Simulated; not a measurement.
## Straining SiO2 (R32): density functionals against G0W0

Wanted: gap changes of SiO2 (R32) under several strains (per length; ions relaxed at each).

Method: a semilocal functional, HSE06 and G0W0, plane waves, PAW.

### Step 1. The structure

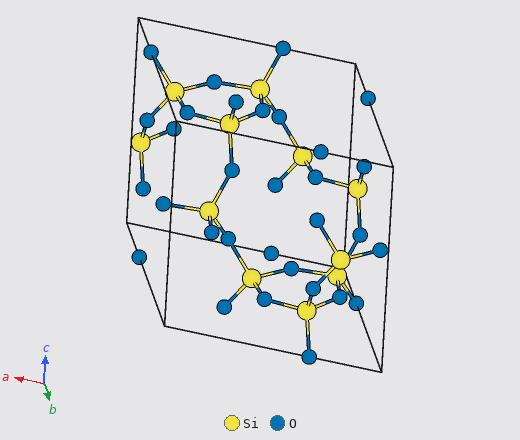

The cell as given, from a free direction (silicon yellow, oxygen blue). This picture shows the conventional cell, with its axes. Bonds to atoms that aren't drawn are left out. Some periodic images of atoms are drawn too.

Structure file:

```cif
data_structure
_symmetry_space_group_name_H-M 'R32:H'
_symmetry_Int_Tables_number 155
_cell_length_a 7.9511
_cell_length_b 7.9511
_cell_length_c 7.8496
_cell_angle_alpha 90.000
_cell_angle_beta 90.000
_cell_angle_gamma 120.000
_cell_volume 429.77
loop_
_atom_site_label
_atom_site_type_symbol
_atom_site_symmetry_multiplicity
_atom_site_Wyckoff_symbol
_atom_site_fract_x
_atom_site_fract_y
_atom_site_fract_z
_atom_site_occupancy
Si1 Si 9 e 0.21567 0.00000 0.50000 1
O1 O 9 e 0.80949 0.00000 0.50000 1
O2 O 9 d 0.66667 0.66685 0.33333 1
```

The start is the Materials Project's (PBE, PBE+U or r2SCAN) relaxed structure.

### Step 2. Unstrained: relaxing the ions

Gaps follow bond lengths, so the structure is brought to rest first.

This step: DFT, LDA, plane waves, PAW; PAW set soft_1.

input.yaml reads:

```yaml
crystal:
  lattice:
    - [3.9755720963, 2.29529762, 2.6165425814]
    - [-3.9755720963, 2.29529762, 2.6165425814]
    - [0.0, -4.59059524, 2.6165425814]
  atoms:
    - { symbol: Si, position: [0.71567092, 0.28432908, 0.5] }
    - { symbol: Si, position: [0.5, 0.71567092, 0.28432908] }
    - { symbol: Si, position: [0.28432908, 0.5, 0.71567092] }
    - { symbol: O, position: [0.30948823, 0.69051177, 0.5] }
    - { symbol: O, position: [0.5, 0.30948823, 0.69051177] }
    - { symbol: O, position: [0.69051177, 0.5, 0.30948823] }
    - { symbol: O, position: [0.0, 0.33351834, 0.66648167] }
    - { symbol: O, position: [0.66648167, 0.0, 0.33351834] }
    - { symbol: O, position: [0.33351834, 0.66648167, 0.0] }
kpoints:
  mp_grid: { grid: [4, 4, 4] }
hamiltonian:
  xc: lda
  pseudopotentials: { kind: paw, paw: { folder: soft_1 }, xc_functional: pbe }
scf:
  occupations: { method: fermi_dirac, width: 0.02 }
relax:
  f_tol: 0.01
```

On the command line:

```bash
dft run input.yaml --threads 3 --pin off --max-ram 92160MiB --backend cuda --events-out ev --progress --plain --runs-dir out --devices 1 --max-vram 13GiB
```

Numbers of over 12 decimals in the logs are rounded to 6 here.

Output:

```text
GPUs: using 1 of 1 available (devices: 1).
Engine: dft, x86_64-unknown-linux-gnu
Pseudopotentials: kind: paw
Pseudopotential: Si, paw, valence charge 4, recommended cutoff 420 eV (normal), soft_1/Si.paw
Pseudopotential: O, paw, valence charge 6, recommended cutoff 420 eV (normal), soft_1/O.paw
Functional definition: SPW92
  exchange = slater_x
  correlation = pw_c
device memory: the entry about to start is reckoned to put 1.8 GiB on a device that reports 21.1 GiB free (of which the cap on the GPU budget leaves the run 13.0 GiB)
GPU FFT provider: cuFFT
GPU libraries: cuBLAS 13.8.2, cuFFT 12.4.0, cuSOLVER 12.3.4
Crystal: 9 atoms, lattice volume = 143.258 Å³
Basis set: ecut = 420 eV, 2799 PW (Γ)
Bands: 33, of which v1, the nominal top of the filled ones, is band 24 counted from 1 (23 counted from 0)
Symmetry: 6 space group operations
Space group: R32 (ITA 155), of the structure as read, at distance tolerance 5.2e-5 Å
k-points: 13 of 64 (time reversal used)
Non-local potential: Si, projectors of the file, l = 0: 2, l = 1: 2, l = 2: 1
Non-local potential: O, projectors of the file, l = 0: 2, l = 1: 2, l = 2: 1
PAW form: soft (Blöchl's): semilocal exchange-correlation on the pseudo side does not see the compensation charge
PAW frozen core: Si, regenerated for the run's functional, and the local potential with it (the file was generated under x = pbe(κ = 0.804, μ = 0.219515), c = pbe(β = 0.066725))
PAW frozen core: O, regenerated for the run's functional, and the local potential with it (the file was generated under x = pbe(κ = 0.804, μ = 0.219515), c = pbe(β = 0.066725))
PAW one-centre angular grid: Si, 110 points (default); XC on 64 Gauss nodes
PAW one-centre angular grid: O, 110 points (default); XC on 64 Gauss nodes
Initial density: superposition of atomic densities (chi_scale 0.1, normalization cell, long waves kept (reshape's long-wave potential 0.03 eV rms))
Initial wavefunctions: pseudopotential atomic-orbital guess
GPU buffer pool allocated for 46656 grid points (all kernels)
GPU transforms: local potential and band sums: pruned to the plane-wave sphere, on 36×36×36
Functional: x = slater, c = lda
SCF iter   1: F=—  HF=-5172.687320 eV  |F-HF|=—  |Δ(HF+E_count)|=         —  Δρ=1.12e-1  dr2=1.62e1  ethr=3.10e-3  ⟨swp⟩=7.2  Hψ=2216  notcnv=0
preconditioner: auto → Resta (q_TF=auto, 2.274 Å⁻¹)  ε∞=2.5  [insulator: Δε(μ)=7.287 eV  Ē_g=17.790 eV  σ=0.020 eV  W_gap=1.00  n_scr=24 (ndim 8)  ℏωp=21.5 eV  f_vac=0.199  D(μ)=0.00/eV (n_scr^D=0)  ε∞_Penn≈2.5]
SCF iter   2: F=—  HF=-5168.103965 eV  |F-HF|=—  |Δ(HF+E_count)|=    4.58e0  Δρ=4.01e-2  dr2=9.93e-1  ethr=3.10e-3  ⟨swp⟩=4.8  Hψ=1243  notcnv=0  defer=38
[...]
SCF iter   7: F=—  HF=-5167.805025 eV  |F-HF|=—  |Δ(HF+E_count)|=   1.14e-4  Δρ=6.58e-5  dr2=7.82e-6  ethr=3.58e-7  ⟨swp⟩=2.0  Hψ=624  notcnv=0  defer=39
SCF iter   8: F=-5167.805046 eV  HF=-5167.805045 eV  |F-HF|=9.82e-7  |Δ(HF+E_count)|=   2.06e-5  Δρ=9.82e-6  dr2=2.58e-7  ethr=5.21e-9  ⟨swp⟩=5.0  Hψ=1632  notcnv=0
SCF 1 converged in 8 iterations: F = -5167.805046 eV  dr2 = 2.58e-7
[...]
relax step   1: F+E_penalty+E_count = -5167.80504618 eV  Δ(F+E_penalty+E_count) = +0.000e0 eV  max|allowed force component| = 1.481e-1 eV/Å  Δτ_max = 0.0000 Å  (8 SCF iters, dr2 threshold 2.50e-6 eV, accepted)
[...]
relax step   2: F+E_penalty+E_count = -5167.80624778 eV  Δ(F+E_penalty+E_count) = -1.202e-3 eV  max|allowed force component| = 7.505e-2 eV/Å  Δτ_max = 0.0026 Å  (4 SCF iters, dr2 threshold 1.37e-6 eV, accepted)
[...]
relax step   5: F+E_penalty+E_count = -5167.80754854 eV  Δ(F+E_penalty+E_count) = -1.016e-8 eV  max|allowed force component| = 3.964e-4 eV/Å  Δτ_max = 0.0000 Å  (2 SCF iters, accepted)
SCF converged after 2 iterations
Free energy (F): -5167.807549 eV
Harris-Foulkes:  -5167.807549 eV  (|F-HF|=1.10e-8)
Internal energy: -5167.807549 eV  (E = F + TS)
E sigma→0 (E₀):  -5167.807549 eV
Fermi energy:    2.776214 eV
--- Per-component energies (eV) ---
  E_band       = -322.990032
  E_kinetic    = 1160.015794
  E_local      = -3837.781411  (includes V_loc(G=0)·N_el)
  E_nonlocal   = 396.636362
  E_hartree    = 1465.472441
  E_xc         = -592.622087
  E_vxc        = -690.400912  (∫ρ·V_xc dr)
  E_paw        = -2373.337188  (= ΣΔE_a)
  E_vpaw       = -282.404071  (= ΣTr[D̂ρ^β])
  E_aug_tail   = 0.005116  (compensation charges beyond the density's cutoff)
  E_ewald      = -1387.031096
  E_core_change = 0.834521  (= ΣΔE_core)
  E_smearing   = -0.000000  (= −TS)
  E_closure    = 0.000000  (closes the sum)
  Σ components = -5167.807549   (vs F -5167.807549, Δ=0.00e0)
--- Forces (eV/Å), atoms counted from 1 ---
  atom   1  Si    -0.00003347     0.00000000     0.00000000
  atom   2  Si     0.00001673    -0.00002898     0.00000000
  atom   3  Si     0.00001673     0.00002898     0.00000000
  atom   4  O      0.00039637     0.00000000     0.00000000
  atom   5  O     -0.00019818     0.00034326     0.00000000
  atom   6  O     -0.00019818    -0.00034326     0.00000000
  atom   7  O     -0.00008068     0.00013973     0.00000000
  atom   8  O     -0.00008068    -0.00013973     0.00000000
  atom   9  O      0.00016135    -0.00000000    -0.00000000
  max |Σ_I F_I| component: 1.04e-16 eV/Å
--- Relaxed structure (5 steps of the walk, 5 accepted, 0 SCFs on fresh bases) ---
  F+E_penalty+E_count = -5167.80754854 eV   max|allowed force component| = 3.964e-4 eV/Å
  atoms:
    - { symbol: Si, position: [0.715095, 0.284905, 0.500000] }
    - { symbol: Si, position: [0.500000, 0.715095, 0.284905] }
    - { symbol: Si, position: [0.284905, 0.500000, 0.715095] }
    - { symbol: O, position: [0.309745, 0.690255, 0.5] }
    - { symbol: O, position: [0.500000, 0.309745, 0.690255] }
    - { symbol: O, position: [0.690255, 0.5, 0.309745] }
    - { symbol: O, position: [0.0, 0.335059, 0.664941] }
    - { symbol: O, position: [0.664941, 0.0, 0.335059] }
    - { symbol: O, position: [0.335059, 0.664941, -5.551115123125783e-17] }
```

Elapsed: 12 s, on 1 × NVIDIA H100 80GB HBM3 (shared by 6 runs) with 3 threads of AMD EPYC 7R13 (Zen 3), shared host; peak memory 0.93 GiB; 25 s of CPU time.

The steps of the relaxation:

| step | energy less that of the first step (eV) | largest force component (eV/Å) |
| --- | --- | --- |
| 1 | 0.0000 | 0.1481 |
| 2 | -0.0012 | 0.0751 |
| 3 | -0.0024 | 0.0356 |
| 4 | -0.0025 | 0.0004 |
| 5 | -0.0025 | 0.0004 |

Forces are held to the 6 operations that the run works with; a distortion that breaks them can't arise in this run.

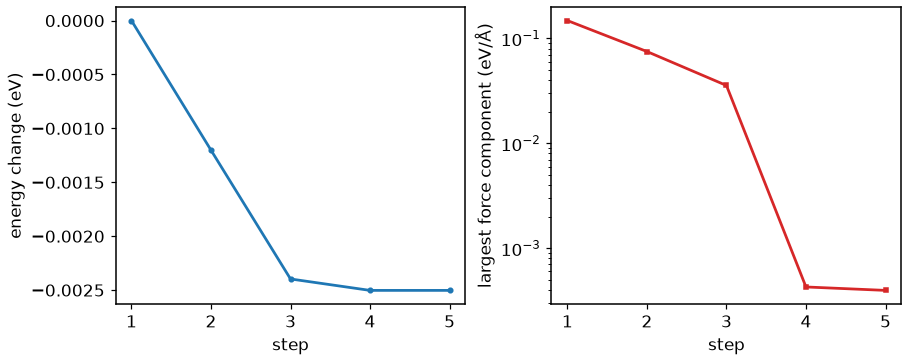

Energy and largest force along the relaxation.

The atoms that moved most (Å):

| atom | dx | dy | dz | length |
| --- | --- | --- | --- | --- |
| O8 | -0.006 | -0.011 | 0.000 | 0.012 |
| O9 | 0.012 | 0.000 | 0.000 | 0.012 |
| O7 | -0.006 | 0.011 | 0.000 | 0.012 |

### Step 3. Unstrained: LDA

input.yaml reads:

```yaml
crystal:
  lattice:
    - [3.9755720963, 2.29529762, 2.6165425814]
    - [-3.9755720963, 2.29529762, 2.6165425814]
    - [0.0, -4.59059524, 2.6165425814]
  atoms:
    - { symbol: Si, position: [0.7150947526, 0.2849052474, 0.5] }
    - { symbol: Si, position: [0.5, 0.7150947526, 0.2849052474] }
    - { symbol: Si, position: [0.2849052474, 0.5, 0.7150947526] }
    - { symbol: O, position: [0.3097447539, 0.6902552461, 0.5] }
    - { symbol: O, position: [0.5, 0.3097447539, 0.6902552461] }
    - { symbol: O, position: [0.6902552461, 0.5, 0.3097447539] }
    - { symbol: O, position: [0.0, 0.3350585944, 0.6649414056] }
    - { symbol: O, position: [0.6649414056, 0.0, 0.3350585944] }
    - { symbol: O, position: [0.3350585944, 0.6649414056, 0.0] }
kpoints:
  mp_grid: { grid: [4, 4, 4] }
  band_path:
    path:
      - [0.0, 0.0, 0.0]
      - [0.5, 0.0, 0.0]
      - [0.5, -0.5, 0.5]
      - [0.38325066, -0.61674934, 0.38325066]
      - [0.5, -0.5, 0.0]
      - [0.19162533, 0.19162533, 0.19162533]
    npoints: 1
hamiltonian:
  xc: lda
  pseudopotentials: { kind: paw, paw: { folder: soft_1 }, xc_functional: pbe }
scf:
  occupations: { method: fermi_dirac, width: 0.02 }
  n_extra_bands: 7
output:
  eigenvalues: true
  forces: true
  stress: true
```

Output:

```text
[...]
GPUs: using 1 of 1 available (devices: 1).
[...]
GPU FFT provider: cuFFT
GPU libraries: cuBLAS 13.8.2, cuFFT 12.4.0, cuSOLVER 12.3.4
Crystal: 9 atoms, lattice volume = 143.258 Å³
Basis set: ecut = 420 eV, 2799 PW (Γ)
Bands: 31, of which v1, the nominal top of the filled ones, is band 24 counted from 1 (23 counted from 0)
Symmetry: 6 space group operations
[...]
k-points: 13 of 64 (time reversal used)
[...]
GPU buffer pool allocated for 46656 grid points (all kernels)
[...]
SCF iter   1: F=—  HF=-5172.733519 eV  |F-HF|=—  |Δ(HF+E_count)|=         —  Δρ=1.12e-1  dr2=1.63e1  ethr=3.10e-3  ⟨swp⟩=8.0  Hψ=2186  notcnv=0
[...]
SCF iter   9: F=-5167.807549 eV  HF=-5167.807549 eV  |F-HF|=2.79e-8  |Δ(HF+E_count)|=   9.88e-7  Δρ=2.22e-6  dr2=1.02e-8  ethr=2.08e-10  ⟨swp⟩=14.8  Hψ=2686  notcnv=0
SCF 1 converged in 9 iterations: F = -5167.807549 eV  dr2 = 1.02e-8
[...]
NSCF: frozen V_eff on 6 k-points
SCF converged after 9 iterations
Free energy (F): -5167.807549 eV
[...]
Internal energy: -5167.807549 eV  (E = F + TS)
E sigma→0 (E₀):  -5167.807549 eV
Fermi energy:    2.776308 eV
[...]
--- Forces (eV/Å), atoms counted from 1 ---
  atom   1  Si    -0.00009317     0.00000000     0.00000000
  atom   2  Si     0.00004659    -0.00008069    -0.00000000
  atom   3  Si     0.00004659     0.00008069    -0.00000000
  atom   4  O      0.00035581     0.00000000     0.00000000
  atom   5  O     -0.00017791     0.00030814     0.00000000
  atom   6  O     -0.00017791    -0.00030814     0.00000000
  atom   7  O     -0.00005549     0.00009611     0.00000000
  atom   8  O     -0.00005549    -0.00009611     0.00000000
  atom   9  O      0.00011098    -0.00000000     0.00000000
  max |Σ_I F_I| component: 1.03e-16 eV/Å
--- Stress (GPa, compression-positive) ---
       -0.580783       0.000000      -0.000000
        0.000000      -0.580783       0.000000
       -0.000000       0.000000      -1.248330
  P = ⅓ Tr σ = -0.8033 GPa (-8.033 kbar)
--- Band table (eV; the first three rows and the last of 13) ---
  k-point 0: bands = [... 20 lower, -0.8554, -0.3788, -0.3788, -0.0379, 5.5503, 9.0699, 9.1307, 9.3303, ... 3 higher]
  k-point 1: bands = [... 20 lower, -0.8530, -0.6901, -0.2292, -0.1148, 6.1055, 8.5855, 9.0013, 9.5102, ... 3 higher]
  k-point 2: bands = [... 20 lower, -0.8845, -0.8129, -0.3076, -0.0566, 7.1680, 7.6345, 8.7375, 9.4533, ... 3 higher]
  k-point 12: bands = [... 20 lower, -1.0114, -1.0059, -0.7997, -0.7997, 8.5320, 8.9578, 9.3342, 9.3342, ... 3 higher]
```

Elapsed: 6 s, on 1 × NVIDIA H100 80GB HBM3 (shared by 6 runs) with 3 threads; peak memory 0.92 GiB.

The column dr2 measures how far the density is from self-consistency, as an energy; F and HF (Harris–Foulkes) agree once it is small.

This step gave:

```yaml
pressure: -0.8033 GPa
gap: 5.546 eV
valence_top_at: k = (0.192, 0.192, 0.192)
conduction_bottom_at: Γ
least_direct_gap: 5.588 eV
```

The gap is indirect, with the least direct gap 0.04 eV higher.

### Step 4. Unstrained: G0W0

G0W0 replaces the xc potential by the self-energy, built once from these orbitals. Only a window of levels is corrected, while the sums run over the empty bands that the input names. This step takes PAW set soft_1 files.

This step: G0W0 on LDA, plane waves, PAW; PAW set soft_1.

input.yaml, the sections that differ from step 3:

```yaml
kpoints:
  mp_grid: { grid: [2, 2, 2] }
scf:
  occupations: { method: fixed }
gw:
  n_empty_bands: 538
  ecut_chi: 140
  qp_bands: [v3, c3]
  qp_kpoints: band_edges
  screening: { model: contour_deformation }
# crystal, hamiltonian: as in step 3
# output: removed
```

Output:

```text
GPUs: using 1 of 1 available (devices: 1).
[...]
concurrent solve slots: 2 of 3 are kept, ahead of what memory takes: no pass of the eigensolver takes more rounds on 2
[...]
GPU FFT provider: cuFFT
GPU libraries: cuBLAS 13.8.2, cuFFT 12.4.0, cuSOLVER 12.3.4
Crystal: 9 atoms, lattice volume = 143.258 Å³
Basis set: ecut = 420 eV, 2799 PW (Γ)
Bands: 33, of which v1, the nominal top of the filled ones, is band 24 counted from 1 (23 counted from 0)
Symmetry: 6 space group operations
[...]
k-points: 4 of 8
[...]
GPU buffer pool allocated for 46656 grid points (all kernels)
[...]
SCF iter   1: F=—  HF=-5172.722634 eV  |F-HF|=—  |Δ(HF+E_count)|=         —  Δρ=1.12e-1  dr2=1.63e1  ethr=3.10e-3  ⟨swp⟩=4.8  Hψ=586  notcnv=0  defer=21
[...]
SCF iter   9: F=-5167.779586 eV  HF=-5167.779586 eV  |F-HF|=2.90e-8  |Δ(HF+E_count)|=   1.30e-6  Δρ=2.39e-6  dr2=1.18e-8  ethr=2.08e-10  ⟨swp⟩=13.8  Hψ=654  notcnv=0
SCF 1 converged in 9 iterations: F = -5167.779586 eV  dr2 = 1.18e-8
[...]
G₀W₀ screening: q 1/4
[... further progress lines ...]
[...]
SCF converged after 9 iterations
Free energy (F): -5167.779586 eV
[...]
Internal energy: -5167.779586 eV  (E = F + TS)
E sigma→0 (E₀):  -5167.779586 eV
Fermi energy:    -0.032807 eV
[...]
--- Band table (eV) ---
  k-point 0: bands = [... 20 lower, -0.8508, -0.3740, -0.3740, -0.0328, 5.5518, 9.0718, 9.1317, 9.3311, ... 5 higher]
  k-point 1: bands = [... 20 lower, -0.8800, -0.8084, -0.3027, -0.0518, 7.1698, 7.6363, 8.7384, 9.4542, ... 5 higher]
  k-point 2: bands = [... 20 lower, -0.9864, -0.8250, -0.4540, -0.1802, 7.8380, 8.4298, 8.6941, 9.0248, ... 5 higher]
  k-point 3: bands = [... 20 lower, -1.0070, -1.0020, -0.7953, -0.7953, 8.5335, 8.9597, 9.3365, 9.3365, ... 5 higher]
--- G₀W₀: contour deformation, 6 samples at zero and on the imaginary axis and 1 off it, 8 q-points, 538 empty bands' worth ---
  eigenvalues of the whole cell's RPA ε∞ on this k-mesh (on a slab, of 1 + 4πα/V) = 2.0713, 2.0713, 2.1214; static W/v taken at q = 0 is 0.479137
  bands read: the sum over 562 bands ends inside a degenerate multiplet in 1 slot, whose members it reads at an even weight; the widest, k=0: bands 562 to 563 (counted from 1) at 1/2 each
  gw.qp_kpoints: band_edges: 4 of 4 stored k-points solved, in 1 pass; an edge of the gap read off the rows below is read off those points alone
    ik  band        ε_KS         Σx   Σc(E_QP)       V_xc       Z   E_QP_lin       E_QP  E_QP is
     0    22     -0.3740   -26.3222     4.0139   -20.4602  0.8041    -2.2529    -2.2221  root
     0    23     -0.3740   -26.3222     4.0139   -20.4602  0.8041    -2.2529    -2.2221  root
     0    24     -0.0328   -26.7082     3.9788   -20.9250  0.8054    -1.8652    -1.8371  root
     0    25      5.5518    -5.8068    -3.0522   -10.2882  0.8768     6.9920     6.9810  root
     0    26      9.0718    -4.9537    -3.1203    -9.6604  0.8678    10.6750    10.6582  root
     0    27      9.1317    -7.8150    -4.0789   -14.0751  0.8584    11.3456    11.3128  root
     1    22     -0.8084   -26.2158     4.0979   -20.2115  0.8029    -2.7486    -2.7146  root
     1    23     -0.3027   -26.5244     4.0435   -20.6416  0.8036    -2.1721    -2.1418  root
[...]
3    24     -0.7953   -25.9701     4.0378   -20.0410  0.8026    -2.7201    -2.6865  root
     3    25      8.5335    -3.9795    -2.7770    -8.0618  0.8788     9.8492     9.8388  root
     3    26      8.9597    -5.6016    -3.1105   -10.3452  0.8651    10.6106    10.5928  root
     3    27      9.3365    -8.6009    -4.0311   -14.8056  0.8483    11.5451    11.5100  root
```

Elapsed: 11 s, on 1 × NVIDIA H100 80GB HBM3 (shared by 6 runs) with 3 threads; peak memory 1.3 GiB; 12 s of CPU time.

Numbers from this step:

- bands summed: 562
- RPA ε∞ on this mesh (eigenvalues): 2.071, 2.071, 2.121
- plane waves in the screening matrix: 533
- q-points in the mesh: 8
- G0W0 gap on the mesh: 8.818 eV
- k of the valence top: 0, 0, 0
- k of the conduction bottom: 0, 0, 0
- starting gap on the mesh: 5.585 eV
- Z at the valence top: 0.8054
- Z at the conduction bottom: 0.8768
- least direct G0W0 gap on the computed points: 8.818 eV

The gap on the mesh goes from 5.58 eV to 8.82 eV, a correction of +3.23 eV. Between the two edge states, bare exchange in place of the xc potential would open the gap by 10.26 eV, and correlation takes back 7.03 eV. The start differs from the 5.55 eV found before because this mesh misses an edge.

[end of part 1 of 4]

[Paths, hosts, dates, memory and timing lines, banners, echoed tables and standing remarks are left out of the program output.]

[Logs are printed without paths, hosts, clocks, repeated set-up lines and the standing remarks that a program may print on its own settings, such as how far it seeks lower states.]

[Runs of the session that timed out or met a known fault of the program may be left out.]

[Cells called generated may have been cut or substituted from an entry of the Crystallography Open Database or the Materials Project.]

[Hosts, paths, dates, database ids (printed as entryN), source tags and the programs' standing remarks are cut or masked in the printed files.]
